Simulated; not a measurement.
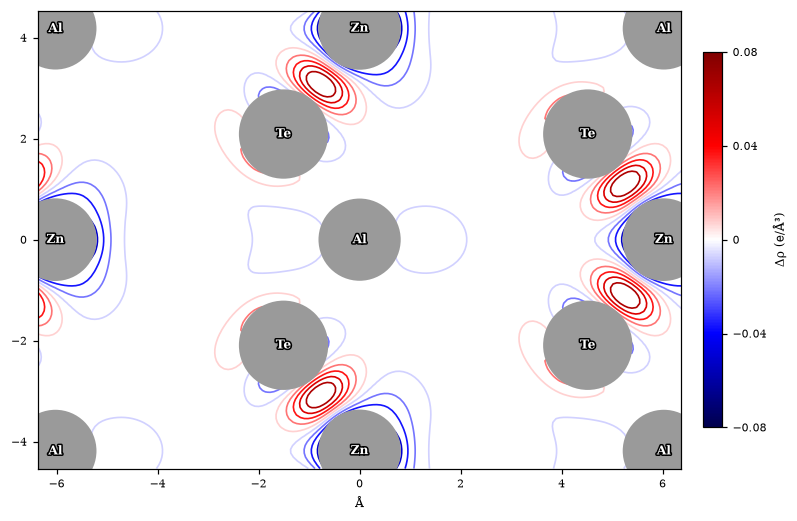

Figure. Al₂ZnTe₄. Density of the crystal less the densities of its Zn sublattice and of the rest (Al and Te), each computed alone with the atoms in place (the rest with spin, the Zn sublattice without): a map on the (11̄0) plane of the conventional cell, with grey discs over the atomic cores. Cores are masked to 0.8 Å (Al), 0.8 Å (Zn) and 0.9 Å (Te).

Space group I-4; not relaxed (largest force 0.8 eV/Å); the calculation finds a residual pressure of about 4 GPa at this fixed cell.

Computed with DFT r2SCAN, scalar-relativistic, plane waves, PAW.

In a PAW calculation such maps are meaningful between the atoms, not at the nuclei.

Question: How does charge move when the Zn sublattice is put in?

Answer: Over the whole cell, outside the masked cores, the largest gain, 0.08 e/Å³, lies 1.2 Å from a tellurium nucleus and 1.4 Å from a zinc one, and the largest loss lies at the edge of the masked core of Zn.
- About 0.7 e is rearranged for each Zn atom.
- By Bader's partition Zn carries +0.59 e, so it gives electrons to the rest.

Question: How much energy binds the Zn sublattice to the rest, with both frozen?

Answer: E(crystal) − E(Zn sublattice) − E(rest) is −3.9 eV for each Zn atom (negative: bound). The references are the frozen sublattices, not the elements, so this isn't a formation energy. A moment in a sublattice run without spin would make it less negative.

Run times: 2.5 min (whole crystal), 5.1 min (the rest) and 12 s (sublattice Zn), on 2 threads of Arm Neoverse N1, on a shared host.
